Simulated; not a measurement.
## Single-point calculation, with input and output: Al$_{4}$O

- system: Al$_{4}$O (slab, 5 atoms in the cell)
- method: DFT, PBEsol, plane waves, PAW, no spin polarisation

The structure derives from an entry of the Crystallography Open Database. Figures and captions count atoms from 1; the log counts them from 0 in places.

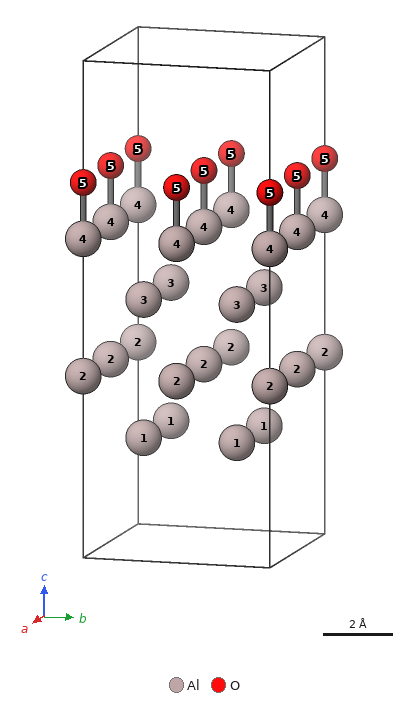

The input geometry (ball-and-stick view of the 2 × 2 repeat of the cell, with the vacuum cut short, seen slightly off an axis; atoms are numbered from 1 in the order of the input).

## Input
```yaml
crystal:
  lattice:
    - [2.8394270044, 0.0, 0.0]
    - [0.0, 2.8394270044, 0.0]
    - [0.0, 0.0, 25.0233342686]
  atoms:
    - { symbol: Al, position: [0.5, 0.5, 0.3396829498] }
    - { symbol: Al, position: [0.0, 0.0, 0.4199191833] }
    - { symbol: Al, position: [0.5, 0.5, 0.5036941731] }
    - { symbol: Al, position: [0.0, 0.0, 0.5828639958] }
    - { symbol: O, position: [0.0, 0.0, 0.6496007934] }
basis:
  ecutwfc: 420
  ecutrho_ratio: 6
kpoints:
  mp_grid: { grid: [10, 10, 1] }
hamiltonian:
  xc: pbesol
scf:
  occupations: { method: gaussian, width: 0.1 }
output:
  forces: true
  eigenvalues: true
efield:
  axis: 3
  dipole_correction: true
  ramp_width: 0.04
```

Machine: 1 thread of AMD EPYC (Zen 3), 32 GiB of memory available, shared host.

Launch command:
```bash
dft run input.yaml --threads 1 --pin off --max-ram 2560MiB --backend cpu --events-out ev --progress --plain --runs-dir out
```

## What the program printed
```
Engine: dft, x86_64-unknown-linux-gnu
Pseudopotentials: kind: paw
Pseudopotential: Al, paw, valence charge 3, recommended cutoff 420 eV (normal), Al.paw
Pseudopotential: O, paw, valence charge 6, recommended cutoff 420 eV (normal), O.paw
Functional definition: PBEsol
  exchange = pbesol_x
  correlation = pbesol_c
Crystal: 5 atoms, lattice volume = 201.747 Å³
Basis set: ecut = 420 eV, 3951 PW (Γ), exchange–correlation on 48×48×432 points (8 copies of the dense FFT grid, shifted against one another)
Bands: 14, of which v1, the nominal top of the filled ones, is band 9 counted from 1 (8 counted from 0)
Symmetry: 8 space group operations
Space group: P4mm (ITA 99), of the structure as read, at distance tolerance 5.9e-5 Å
k-points: 21 of 100
Non-local potential: Al, projectors of the file, l = 0: 2, l = 1: 2, l = 2: 1
Non-local potential: O, projectors of the file, l = 0: 2, l = 1: 2, l = 2: 1
PAW form: soft (Blöchl's): semilocal exchange-correlation on the pseudo side does not see the compensation charge
PAW frozen core: Al, regenerated for the run's functional, and the local potential with it (the file was generated under x = pbe(κ = 0.804, μ = 0.2195149727645171), c = pbe(β = 0.06672455060314922))
PAW frozen core: O, regenerated for the run's functional, and the local potential with it (the file was generated under x = pbe(κ = 0.804, μ = 0.2195149727645171), c = pbe(β = 0.06672455060314922))
PAW one-centre angular grid: Al, 110 points (default); XC on 64 Gauss nodes
PAW one-centre angular grid: O, 110 points (default); XC on 64 Gauss nodes
Initial density: superposition of atomic densities (neutral atoms: chi_scale 0, normalization atom), corrected by the library's trained network
Initial wavefunctions: pseudopotential atomic-orbital guess
Functional: x = pbesol(κ = 0.804, μ = 0.12345679012345678), c = pbesol(β = 0.046)
SCF iter   1: F=—  HF=-2655.943930 eV  |F-HF|=—  |Δ(HF+E_count)|=         —  Δρ=2.63e-2  dr2=8.95e0  ethr=1.77e-3  p=-0.260 e·Å  D=-2.34e-1 V/Å  ΔV_dip=5.85 eV  dr2_dipole=3.79e0  V_vac-E_F(+/−)=9.54/3.69 eV  ⟨swp⟩=9.1  Hψ=2564  notcnv=0
efield: sawtooth ramp at fractional position 0.9746 (placed from the atoms, in the widest stretch of the axis that holds none; the zero of the levels goes with the place), width 0.0400; the density the first Hamiltonian is built on has a dipole p = -0.260 e·Å; the dipole correction subtracts the counter field D = -2.34e-1 V/Å, which shifts the + side's vacuum level by +5.85 eV against the − side's; the planar-averaged density in the ramp window peaks in size at 7.7e-6 e/Å³
preconditioner: auto → LDOS  [metal: Δε(μ)=0.058 eV  Ē_g=6.930 eV  σ=0.100 eV  W_gap=0.30  n_scr=14 (ndim 8)  ℏωp=11.0 eV  f_vac=0.540  D(μ)=4.20/eV (n_scr^D=14)  β→1.0]
SCF iter   2: F=—  HF=-2655.784861 eV  |F-HF|=—  |Δ(HF+E_count)|=   1.59e-1  Δρ=4.48e-3  dr2=1.79e-1  ethr=1.77e-3  p=-0.243 e·Å  D=-2.18e-1 V/Å  ΔV_dip=5.45 eV  dr2_dipole=7.45e-2  V_vac-E_F(+/−)=9.65/4.20 eV  ⟨swp⟩=1.8  Hψ=505  notcnv=0  defer=4
SCF iter   3: F=—  HF=-2655.805351 eV  |F-HF|=—  |Δ(HF+E_count)|=   2.05e-2  Δρ=2.03e-3  dr2=3.21e-2  ethr=9.97e-4  p=-0.242 e·Å  D=-2.17e-1 V/Å  ΔV_dip=5.43 eV  dr2_dipole=7.61e-3  V_vac-E_F(+/−)=9.68/4.25 eV  ⟨swp⟩=1.6  Hψ=307  notcnv=0  defer=4
SCF iter   4: F=—  HF=-2655.804085 eV  |F-HF|=—  |Δ(HF+E_count)|=   1.27e-3  Δρ=4.50e-4  dr2=2.87e-3  ethr=1.78e-4  p=-0.243 e·Å  D=-2.18e-1 V/Å  ΔV_dip=5.45 eV  dr2_dipole=1.25e-3  V_vac-E_F(+/−)=9.70/4.24 eV  ⟨swp⟩=1.1  Hψ=303  notcnv=0  defer=4
SCF iter   5: F=—  HF=-2655.804343 eV  |F-HF|=—  |Δ(HF+E_count)|=   2.58e-4  Δρ=1.12e-4  dr2=2.98e-5  ethr=1.59e-5  p=-0.242 e·Å  D=-2.17e-1 V/Å  ΔV_dip=5.43 eV  dr2_dipole=1.24e-7  V_vac-E_F(+/−)=9.70/4.27 eV  ⟨swp⟩=1.5  Hψ=327  notcnv=0  defer=4
SCF iter   6: F=—  HF=-2655.804411 eV  |F-HF|=—  |Δ(HF+E_count)|=   6.81e-5  Δρ=3.73e-5  dr2=3.68e-6  ethr=1.65e-7  p=-0.242 e·Å  D=-2.17e-1 V/Å  ΔV_dip=5.43 eV  dr2_dipole=5.41e-7  V_vac-E_F(+/−)=9.70/4.26 eV  ⟨swp⟩=3.2  Hψ=609  notcnv=0  defer=5
SCF iter   7: F=—  HF=-2655.804413 eV  |F-HF|=—  |Δ(HF+E_count)|=   1.80e-6  Δρ=1.68e-5  dr2=1.04e-6  ethr=2.05e-8  p=-0.242 e·Å  D=-2.17e-1 V/Å  ΔV_dip=5.43 eV  dr2_dipole=1.72e-7  V_vac-E_F(+/−)=9.70/4.27 eV  ⟨swp⟩=2.4  Hψ=445  notcnv=0  defer=5
SCF iter   8: F=—  HF=-2655.804413 eV  |F-HF|=—  |Δ(HF+E_count)|=   9.52e-8  Δρ=3.84e-6  dr2=2.36e-7  ethr=5.78e-9  p=-0.242 e·Å  D=-2.17e-1 V/Å  ΔV_dip=5.43 eV  dr2_dipole=7.66e-8  V_vac-E_F(+/−)=9.70/4.27 eV  ⟨swp⟩=2.4  Hψ=440  notcnv=0  defer=5
SCF iter   9: F=-2655.804413 eV  HF=-2655.804413 eV  |F-HF|=2.97e-8  |Δ(HF+E_count)|=   4.09e-8  Δρ=1.32e-6  dr2=6.20e-9  ethr=5.56e-10  p=-0.242 e·Å  D=-2.17e-1 V/Å  ΔV_dip=5.43 eV  dr2_dipole=2.48e-9  V_vac-E_F(+/−)=9.70/4.27 eV  ⟨swp⟩=10.0  Hψ=1716  notcnv=0
SCF 1 converged in 9 iterations: F = -2655.804413 eV  dr2 = 6.20e-9
  greatest PAW one-centre occupation: 0.885 electrons in one spin orbital (limit 2), on the O atom at site 4 (counted from 0), in its partial waves of l = 0
```

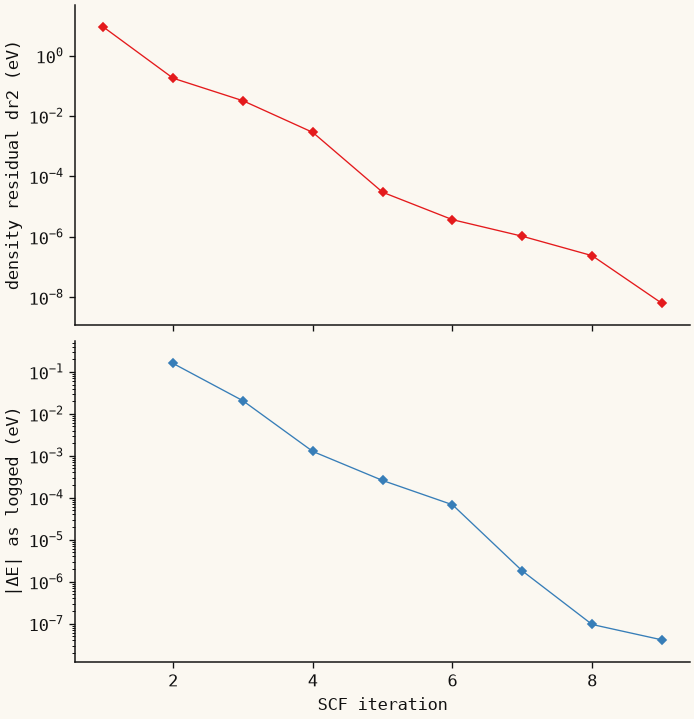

Convergence of the self-consistent field: density residual dr2 and size of the energy change against the SCF iteration. The residual falls at every step.

```
SCF converged after 9 iterations
Free energy (F): -2655.804413 eV
Harris-Foulkes:  -2655.804413 eV  (|F-HF|=2.97e-8)
Internal energy: -2655.786899 eV  (E = F + TS)
E sigma→0 (E₀):  -2655.795656 eV
Entropy (-TS):   -0.017514 eV (-3.503 meV/atom)
Fermi energy:    -1.798159 eV
Dipole field:    D = -0.216903 V/Å  (p = -0.241830 e·Å, saw-weighted, corrected)
Work function:   Φ+ = 9.6943 eV   Φ− = 4.2666 eV
Levels:          The Fermi level and band energies are counted from a zero that moves with the ramp; work functions are not
--- Per-component energies (eV) ---
  E_band       = -119.941122
  E_kinetic    = 259.084059
  E_local      = -5866.755042  (includes V_loc(G=0)·N_el)
  E_nonlocal   = 91.024137
  E_hartree    = 2823.858184
  E_xc         = -226.738448
  E_vxc        = -205.036027  (∫ρ·V_xc dr)
  E_paw        = -1970.211142  (= ΣΔE_a)
  E_vpaw       = -48.921990  (= ΣTr[D̂ρ^β])
  E_aug_tail   = 0.000486  (compensation charges beyond the density's cutoff)
  E_efield     = 0.026227  (sawtooth field / dipole correction)
  E_vefield    = 2.942841  (∫n·V_field dr)
  E_ewald      = 2233.812796
  E_core_change = 0.111844  (= ΣΔE_core)
  E_smearing   = -0.017514  (= −TS)
  E_closure    = -0.000000  (closes the sum)
  Σ components = -2655.804413   (vs F -2655.804413, Δ=0.00e0)
--- Forces (eV/Å), atoms counted from 1 ---
  atom   1  Al    -0.00000000     0.00000000    -0.19569435
  atom   2  Al    -0.00000000     0.00000000     0.21096785
  atom   3  Al     0.00000000     0.00000000    -0.01310363
  atom   4  Al     0.00000000     0.00000000     0.00630749
  atom   5  O     -0.00000000     0.00000000    -0.00850539
  max |Σ_I F_I| component: 2.80e-5 eV/Å
--- Band table (eV; the first three rows and the last of 21) ---
  k-point 0: bands = ["-18.4647", "-12.5063", "-11.0959", "-8.6680", "-5.7528", "-4.0372", "-1.7871", "-1.7871", "-1.5425", "1.2645", "2.7232", "3.9446", "4.0094", "4.3606"]
  k-point 1: bands = ["-18.4235", "-12.3244", "-10.9176", "-8.4956", "-5.6014", "-3.9424", "-2.1798", "-1.7643", "-1.3051", "1.4231", "1.5110", "2.7318", "2.9535", "4.1969"]
  k-point 2: bands = ["-18.3129", "-11.7800", "-10.3842", "-7.9819", "-5.1698", "-3.6820", "-2.9023", "-1.7038", "-1.3239", "-0.7575", "0.0589", "2.0165", "2.4262", "3.4600"]
  k-point 20: bands = ["-17.6200", "-4.4057", "-4.4057", "-3.8629", "-3.8629", "-3.6101", "-2.9146", "-2.7407", "-2.7407", "-2.7359", "-1.4945", "-1.3734", "-0.4801", "-0.4801"]
```

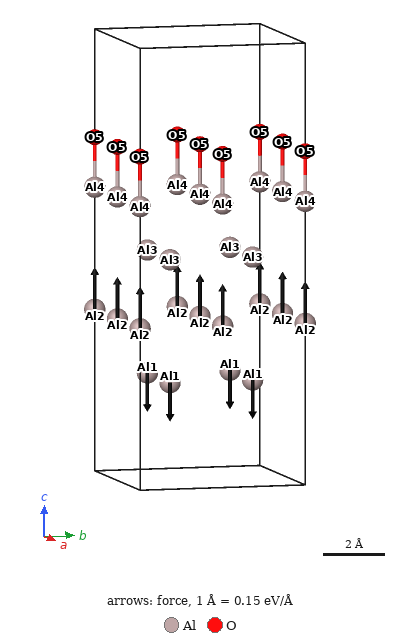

Forces on the atoms as black arrows (ball-and-stick view of the 2 × 2 repeat of the cell, with the vacuum cut short, seen slightly off an axis; atoms are numbered from 1 in the order of the input); the smallest are left out. The largest act on Al2 (0.21 eV/Å); Al1 (0.20 eV/Å). The geometry is not a stationary point of this energy.

## Summary

```tsv
quantity	value
outcome	converged
electrons treated	18
free energy	−2655.8044 eV
Fermi energy	−1.798 eV
gap on the k-point mesh	none (metallic)
largest force (length of the vector)	0.211 eV/Å
wall time	11 s
peak memory	0.46 GiB
```

## Remarks

Settings chosen away from the usual ones: basis.ecutrho_ratio set to 6.
